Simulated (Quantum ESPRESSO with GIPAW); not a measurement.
# K₂CO₃: ¹³C shift tensor and powder pattern

K₂CO₃ in the hexagonal space group P6₃/mmc. GIPAW with PBE, as programmed for Quantum ESPRESSO, gave the shielding tensors, after the atoms had been relaxed in the given cell. A straight line, fitted to 5 measured shifts of other solids with a scatter of 1.3 ppm, turns shielding into shift; the zero is tetramethylsilane. The plot shows what the C site would give in a powder that doesn't spin, from the shielding tensor alone; couplings to other nuclei are left out, and 1.2 ppm of broadening is added. The tensor is scaled by the slope of the line, as the shift is.

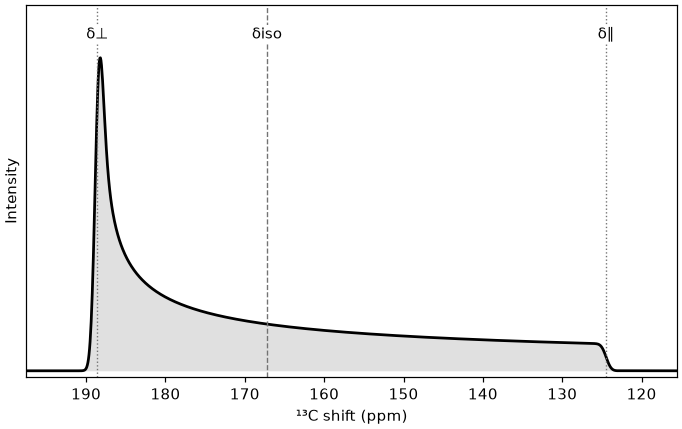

Each C atom has three O at 1.30 Å. Two of the three principal shifts coincide, so the pattern has one high edge at δ⊥ = 188.6 ppm, where the field lies across the unique axis, and runs out at δ∥ = 124.5 ppm, where it lies along it. Far more crystallites have the axis across the field than along it, which is why the edge at δ⊥ is the high one. The span is 64.1 ppm and the skew 1.00; the mean of the three, 167.2 ppm, is where the line stands under fast magic-angle spinning. The most shielded direction (δ₃₃) stands at right angles to the plane of the three O neighbours. Whether K₂CO₃ takes this structure at room conditions isn't tested here.

Unless a measurement is named, the values are calculated.

Wall times in the study that this comes from, which may hold more runs than are used here (PBE, K2CO3, 12 atoms, k-mesh 3×3×3, cutoff 55 Ry), all on 4 MPI ranks of Arm Neoverse N1, shared host:

| program | run | wall time |
| --- | --- | --- |
| Quantum ESPRESSO's pw.x | SCF | 3.5 min |
| Quantum ESPRESSO's gipaw.x | NMR shieldings | 17 min |

Each time is that of one step. Some steps read the files of earlier runs, which need not all be listed here.

[This study's Quantum ESPRESSO runs used a patched development version (8.0dev).]
